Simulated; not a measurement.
# Atoms in Re

Re, cubic, space group Fm3̄m (No. 225), with a = 3.881 Å. This is the relaxed structure, by PBEsol.

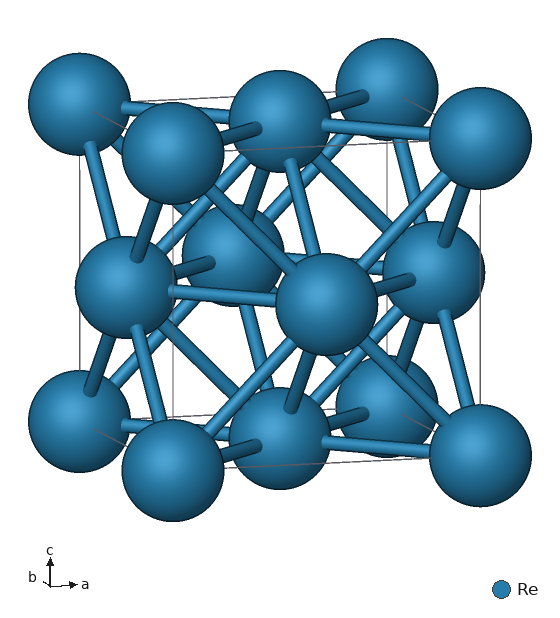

The frame is the conventional cell.

Each Re has twelve Re neighbours, 2.74 Å away, at the corners of a regular cuboctahedron.

The conventional cell holds 4 formula units in 58.4 Å³, which makes a density of 21.16 g/cm³. This is not the usual form of Re, which has the space group P6₃/mmc.

Run time: 2.6 s on 4 threads of Arm Neoverse V1, shared host (cell relaxation, PBEsol, Re, 1 atom, k-mesh 18×18×18, cutoff 420 eV).
